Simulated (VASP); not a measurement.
# A VASP study of CmAs (PBEsol + U): structure first, properties next, part 2 of 5

Aim: relax CmAs, then compute properties on the relaxed cell. The start is a cell from a database of measured crystal structures.

VASP 6.6.1, plane waves and PAW; the level of theory is named at each step.

Still holding for the runs below: The cell holds one magnetic atom, so no antiferromagnetic order fits into it. The k-mesh is coarse for a metal.

So far, moment of the cell, from the last line of the log (μB): step 2 (full relaxation (PBEsol + U)) 7.00. The relaxed cell has a = 5.896 Å (conventional setting).

## 3. Single point with fields (PBEsol + U)

Level of this step: PBEsol, DFT+U (Cm f 7 eV), spin-polarised from a ferromagnetic start (one magnetic atom a cell); plane waves and PAW (Cm, As) (VASP).

A single point on the relaxed cell gives a clean self-consistent state, with density, ELF and potential written out.

The input, INCAR:

```
SYSTEM = CmAs
PREC = Accurate
ENCUT = 400
EDIFF = 1E-06
NELM = 100
ISMEAR = -1
SIGMA = 0.05
LREAL = .FALSE.
ALGO = Normal
GGA = PS
ISPIN = 2
MAGMOM = 7 0
LDAU = .TRUE.
LDAUTYPE = 2
LDAUL = 3 -1
LDAUU = 7 0
LDAUJ = 0 0
LDAUPRINT = 1
LASPH = .TRUE.
LMAXMIX = 6
LORBIT = 11
LWAVE = .FALSE.
LCHARG = .TRUE.
ISIF = 2
LELF = .TRUE.
LVHAR = .TRUE.
```

The input, POSCAR:

```
CmAs
1.0
    0.0000000000      2.9477625755      2.9477625755
    2.9477625755      0.0000000000      2.9477625755
    2.9477625755      2.9477625755      0.0000000000
Cm As
1 1
Direct
    0.5000000000      0.5000000000      0.5000000000
    0.0000000000      0.0000000000      0.0000000000
```

The input, KPOINTS:

```
Automatic mesh
0
Gamma
6 6 6
0 0 0
```

Potentials, in the order of the species: Cm and As (PBE family, release 64).

The run is started by

```bash
$ mpirun -np 1 vasp_std
```

Output:

```text
[banner, memory and clock lines left out]
running    1 mpi-ranks, on    1 nodes
 distrk:  each k-point on    1 cores,    1 groups
 distr:  one band on    1 cores,    1 groups

 POSCAR found type information on POSCAR CmAs
 POSCAR found :  2 types and       2 ions
 [... a notice as in an earlier step ...]

 LDA part: xc-table for (Slater+PW92), standard interpolation
 POSCAR, INCAR and KPOINTS ok, starting setup
 FFT: planning ... GRIDC
 FFT: planning ... GRID_SOFT
 FFT: planning ... GRID
 WAVECAR not read
 entering main loop
       N       E                     dE             d eps       ncg     rms          rms(c)
DAV:   1     0.146712376677E+03    0.14671E+03   -0.95191E+03  1240   0.127E+03
DAV:   2     0.160444223415E+01   -0.14511E+03   -0.13772E+03  1497   0.249E+02
DAV:   3    -0.186751918954E+02   -0.20280E+02   -0.19710E+02  1375   0.954E+01
DAV:   4    -0.202485186442E+02   -0.15733E+01   -0.15659E+01  2117   0.211E+01
DAV:   5    -0.202653621072E+02   -0.16843E-01   -0.16836E-01  1459   0.209E+00    0.332E+01
DAV:   6    -0.244583509361E+02   -0.41930E+01   -0.17827E+01  1550   0.505E+01    0.285E+01
DAV:   7    -0.252984851007E+02   -0.84013E+00   -0.14184E+00  1709   0.949E+00    0.142E+01
DAV:   8    -0.244419265228E+02    0.85656E+00   -0.11211E+00  1656   0.122E+01    0.110E+01
DAV:   9    -0.251230994839E+02   -0.68117E+00   -0.17450E-01  1744   0.320E+00    0.641E+00
DAV:  10    -0.252186877862E+02   -0.95588E-01   -0.37598E-02  1985   0.155E+00    0.217E+00
DAV:  11    -0.252071183357E+02    0.11569E-01   -0.23014E-02  1732   0.135E+00    0.100E+00
DAV:  12    -0.252149281145E+02   -0.78098E-02   -0.39628E-03  1699   0.757E-01    0.214E-01
DAV:  13    -0.252151793226E+02   -0.25121E-03   -0.68532E-04  1601   0.190E-01    0.161E-01
DAV:  14    -0.252152112588E+02   -0.31936E-04   -0.12659E-04  1830   0.994E-02    0.435E-02
DAV:  15    -0.252152147288E+02   -0.34700E-05   -0.16562E-05  2074   0.283E-02    0.454E-02
DAV:  16    -0.252152149408E+02   -0.21203E-06   -0.20904E-06  1298   0.139E-02
   1 F= -.25215215E+02 E0= -.25213645E+02  d E =-.314021E-02  mag=     7.0028
```

Elapsed: 36 s, on 1 MPI rank of Intel Xeon Platinum 8375C at 2.90GHz (Ice Lake), shared host; peak memory 0.2 GiB.

From OUTCAR (step 3):

```text
  LATTYP: Found a face centered cubic cell.
 ALAT       =     5.8955251510

The static configuration has the point symmetry O_h .

 Found     16 irreducible k-points:

   NELECT =      23.0000    total number of electrons

atom =   1  type =  1  l = 3

 onsite density matrix

spin component  1

  0.9953  0.0000  0.0004  0.0000 -0.0000  0.0000  0.0000
  0.0000  0.9942 -0.0000 -0.0000  0.0000 -0.0000 -0.0000
  0.0004 -0.0000  0.9950  0.0000 -0.0000  0.0000  0.0000
  0.0000 -0.0000  0.0000  0.9956 -0.0000  0.0000  0.0000
 -0.0000  0.0000 -0.0000 -0.0000  0.9950  0.0000 -0.0004
  0.0000 -0.0000  0.0000  0.0000  0.0000  0.9947  0.0000
  0.0000 -0.0000  0.0000  0.0000 -0.0004  0.0000  0.9953

spin component  2

  0.0086  0.0000  0.0034 -0.0000  0.0000 -0.0000 -0.0000
  0.0000  0.0005 -0.0000 -0.0000 -0.0000 -0.0000 -0.0000
  0.0034 -0.0000  0.0068  0.0000  0.0000  0.0000 -0.0000
 -0.0000 -0.0000  0.0000  0.0112 -0.0000 -0.0000 -0.0000
  0.0000 -0.0000  0.0000 -0.0000  0.0068 -0.0000 -0.0034
 -0.0000 -0.0000  0.0000 -0.0000 -0.0000  0.0042 -0.0000
 -0.0000 -0.0000 -0.0000 -0.0000 -0.0034 -0.0000  0.0086

 occupancies and eigenvectors

  o =  0.0005  v =  0.0000  0.0000  0.0000  0.0000  0.0000  0.0000  0.0000 -0.0000  1.0000  0.0000  0.0000  0.0000  0.0000  0.0000      0.0000  0.0000  0.0000  0.0000  0.0000  0.0000  0.0000  0.0000  0.0000  0.0000  0.0000  0.0000  0.0000  0.0000
  o =  0.0042  v =  0.0000  0.0000  0.0000  0.0000  0.0000  0.0000  0.0000  0.0014 -0.0000 -0.0018  0.0000  0.0178  0.9997  0.0138      0.0000  0.0000  0.0000  0.0000  0.0000  0.0000  0.0000  0.0000  0.0000  0.0000  0.0000  0.0000  0.0000  0.0000
  o =  0.0042  v =  0.0000  0.0000  0.0000  0.0000  0.0000  0.0000  0.0000 -0.0041  0.0000  0.0053  0.0000 -0.7904  0.0226 -0.6122      0.0000  0.0000  0.0000  0.0000  0.0000  0.0000  0.0000  0.0000  0.0000  0.0000  0.0000  0.0000  0.0000  0.0000
  o =  0.0042  v =  0.0000  0.0000  0.0000  0.0000  0.0000  0.0000  0.0000 -0.6124 -0.0000  0.7905 -0.0000  0.0053  0.0022  0.0041      0.0000  0.0000  0.0000  0.0000  0.0000  0.0000  0.0000  0.0000  0.0000  0.0000  0.0000  0.0000  0.0000  0.0000
  o =  0.0112  v =  0.0000  0.0000  0.0000  0.0000  0.0000  0.0000  0.0000 -0.2936  0.0000 -0.2274 -0.0343  0.5682 -0.0000 -0.7335      0.0000  0.0000  0.0000  0.0000  0.0000  0.0000  0.0000  0.0000  0.0000  0.0000  0.0000  0.0000  0.0000  0.0000
  o =  0.0112  v =  0.0000  0.0000  0.0000  0.0000  0.0000  0.0000  0.0000 -0.7340  0.0000 -0.5686  0.0064 -0.2274  0.0000  0.2936      0.0000  0.0000  0.0000  0.0000  0.0000  0.0000  0.0000  0.0000  0.0000  0.0000  0.0000  0.0000  0.0000  0.0000
  o =  0.0112  v =  0.0000  0.0000  0.0000  0.0000  0.0000  0.0000  0.0000 -0.0054  0.0000 -0.0042  0.9994  0.0210 -0.0000 -0.0271      0.0000  0.0000  0.0000  0.0000  0.0000  0.0000  0.0000  0.0000  0.0000  0.0000  0.0000  0.0000  0.0000  0.0000
  o =  0.9942  v =  0.0000 -1.0000  0.0000 -0.0000  0.0000 -0.0000 -0.0000  0.0000  0.0000  0.0000  0.0000  0.0000  0.0000  0.0000      0.0000  0.0000  0.0000  0.0000  0.0000  0.0000  0.0000  0.0000  0.0000  0.0000  0.0000  0.0000  0.0000  0.0000
  o =  0.9947  v =  0.0000  0.0000  0.0000 -0.0000  0.0719 -0.9959  0.0557  0.0000  0.0000  0.0000  0.0000  0.0000  0.0000  0.0000      0.0000  0.0000  0.0000  0.0000  0.0000  0.0000  0.0000  0.0000  0.0000  0.0000  0.0000  0.0000  0.0000  0.0000
  o =  0.9947  v = -0.6124  0.0000  0.7906  0.0000 -0.0000  0.0000  0.0000  0.0000  0.0000  0.0000  0.0000  0.0000  0.0000  0.0000      0.0000  0.0000  0.0000  0.0000  0.0000  0.0000  0.0000  0.0000  0.0000  0.0000  0.0000  0.0000  0.0000  0.0000
  o =  0.9947  v =  0.0000 -0.0000  0.0000 -0.0000  0.7873  0.0909  0.6098  0.0000  0.0000  0.0000  0.0000  0.0000  0.0000  0.0000      0.0000  0.0000  0.0000  0.0000  0.0000  0.0000  0.0000  0.0000  0.0000  0.0000  0.0000  0.0000  0.0000  0.0000
  o =  0.9956  v =  0.0000  0.0000  0.0000 -0.9988 -0.0300  0.0000  0.0387  0.0000  0.0000  0.0000  0.0000  0.0000  0.0000  0.0000      0.0000  0.0000  0.0000  0.0000  0.0000  0.0000  0.0000  0.0000  0.0000  0.0000  0.0000  0.0000  0.0000  0.0000
  o =  0.9956  v =  0.0000 -0.0000 -0.0000  0.0490 -0.6116  0.0000  0.7896  0.0000  0.0000  0.0000  0.0000  0.0000  0.0000  0.0000      0.0000  0.0000  0.0000  0.0000  0.0000  0.0000  0.0000  0.0000  0.0000  0.0000  0.0000  0.0000  0.0000  0.0000
  o =  0.9956  v = -0.7906 -0.0000 -0.6124 -0.0000  0.0000 -0.0000 -0.0000  0.0000  0.0000  0.0000  0.0000  0.0000  0.0000  0.0000      0.0000  0.0000  0.0000  0.0000  0.0000  0.0000  0.0000  0.0000  0.0000  0.0000  0.0000  0.0000  0.0000  0.0000

 E-fermi :   7.1612

 spin component 1
 k-point     1 :       0.0000    0.0000    0.0000
  band No.  band energies     occupation
    ...
      8       1.0806      1.00000
      9       1.2109      1.00000
     10       1.3652      1.00000
     11       1.3652      1.00000
     12       1.3652      1.00000
     13       8.1294      0.00000
     14       8.1294      0.00000
     15       8.1294      0.00000
     16       8.3383      0.00000
     17       8.3383      0.00000
    ...

 k-point     2 :       0.1667    0.0000    0.0000
  band No.  band energies     occupation
    ...
     11       1.3329      1.00000
     12       1.3668      1.00000
     13       5.8633      1.00000
     14       6.6613      0.99995
     15       6.6613      0.99995
     16       8.8489      0.00000
     17       8.9160      0.00000
     18       8.9160      0.00000
     19      11.2635      0.00000

 k-point     3 :       0.3333    0.0000    0.0000
  band No.  band energies     occupation
    ...
     11       1.2828      1.00000
     12       1.3698      1.00000
     13       3.6648      1.00000
     14       5.4355      1.00000
     15       5.4355      1.00000
     16       9.5771      0.00000
     17      10.1523      0.00000
     18      10.1523      0.00000
     19      13.4730      0.00000

 k-point     4 :       0.5000    0.0000    0.0000
  band No.  band energies     occupation
    ...
     11       1.3713      1.00000
     12       1.4666      1.00000
     13       2.5101      1.00000
     14       4.9904      1.00000
     15       4.9904      1.00000
     16      11.1577      0.00000
     17      11.1577      0.00000
     18      11.2386      0.00000
     19      11.2390      0.00000

  Total       -0.0057655     -0.0057655     -0.0057655     -0.0000000      0.0000000     -0.0000000
  in kB       -0.1803178     -0.1803178     -0.1803178     -0.0000000      0.0000000     -0.0000000
  external PRESSURE =      -0.1803178 kB  Pullay stress =       0.0000000 kB

  energy-cutoff  :      400.00
  volume of cell :       51.23
      direct lattice vectors                 reciprocal lattice vectors
     0.000000000  2.947762576  2.947762576    -0.169620174  0.169620174  0.169620174
     2.947762576  0.000000000  2.947762576     0.169620174 -0.169620174  0.169620174
     2.947762576  2.947762576  0.000000000     0.169620174  0.169620174 -0.169620174

  FREE ENERGIE OF THE ION-ELECTRON SYSTEM (eV)
  ---------------------------------------------------
  free  energy   TOTEN  =       -25.2152149408 eV

  energy  without entropy=      -25.2120747262  energy(sigma->0) =      -25.21364483

[... 9 parts as in an earlier step ...]

[... 9 further parts left out ...]
```

With spin, VASP writes an ELF for each channel.

This step gave:

* SCF cycles: 16
* pressure: -0.01803 GPa

Valence electrons inside each PAW sphere by angular momentum. Sphere charges, by row:

```csv
atom,s (e),p (e),d (e),f (e),tot (e)
Cm1,2.157,6.238,0.759,6.994,16.15
As2,1.211,1.646,0.017,0,2.874
```

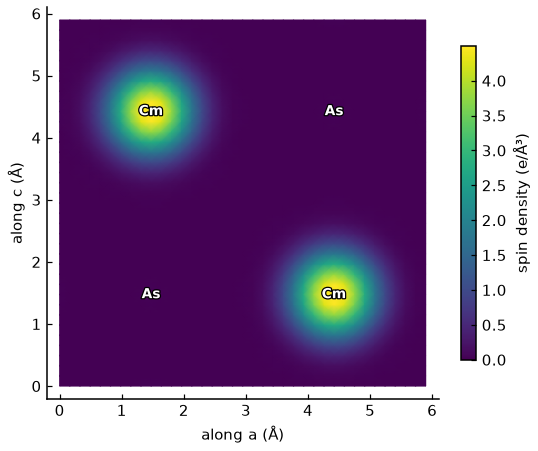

Spin density in the ac plane of the conventional cell at fractional y = 0.000, with atoms of Cm and As within 0.2 Å of it. The map starts off the cell's origin, so that atoms lie inside it.

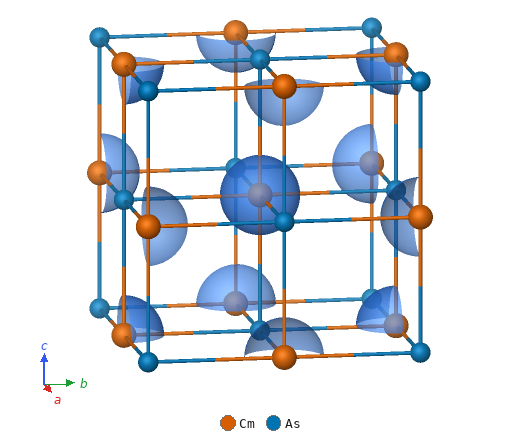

Surface of spin density = 0.86 e/Å³, which holds about 70 % of the integral of its size.

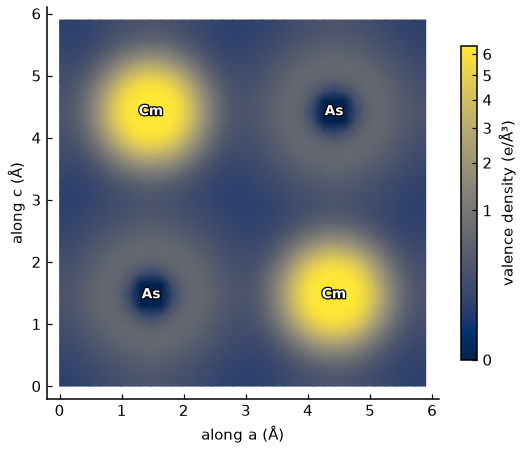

Valence density in the ac plane of the conventional cell at fractional y = 0.000, with atoms of Cm and As within 0.2 Å of it. It is the smooth field of the valence electrons, not physical close to the nuclei. The map starts off the cell's origin, so that atoms lie inside it. The colour scale is stretched toward low values.

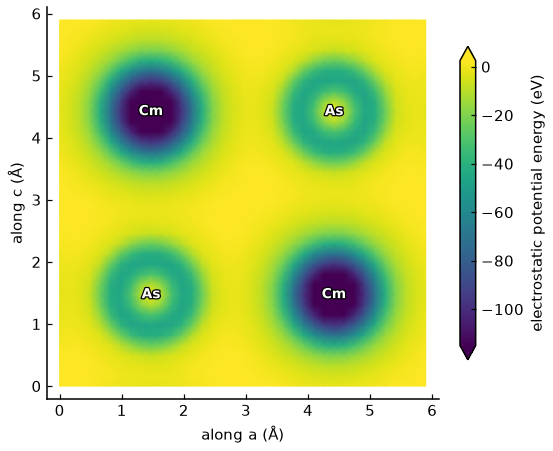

Electrostatic potential energy in the ac plane of the conventional cell at fractional y = 0.000, with atoms of Cm and As within 0.2 Å of it. With pseudopotentials it is smooth inside the atoms' cores, unlike the true potential. The map starts off the cell's origin, so that atoms lie inside it.

In this run the pressure is -0.02 GPa, small enough to go on.

[end of part 2 of 5]

[Lines on the potential files, build, host, timing and source positions are cut from VASP's logs without a mark.]

[Logs are printed without paths, hosts, clocks, repeated set-up lines and the standing remarks that a program may print on its own settings, such as how far it seeks lower states.]

[Hosts, paths, dates, database ids (printed as entryN), source tags and the programs' standing remarks are cut or masked in the printed files.]

[A measured line is paired with the nearest computed mode of its activity, which favours agreement.]

[In band tables of VASP the shares of atoms and orbitals are scaled to a sum of 1 inside the atoms' spheres.]
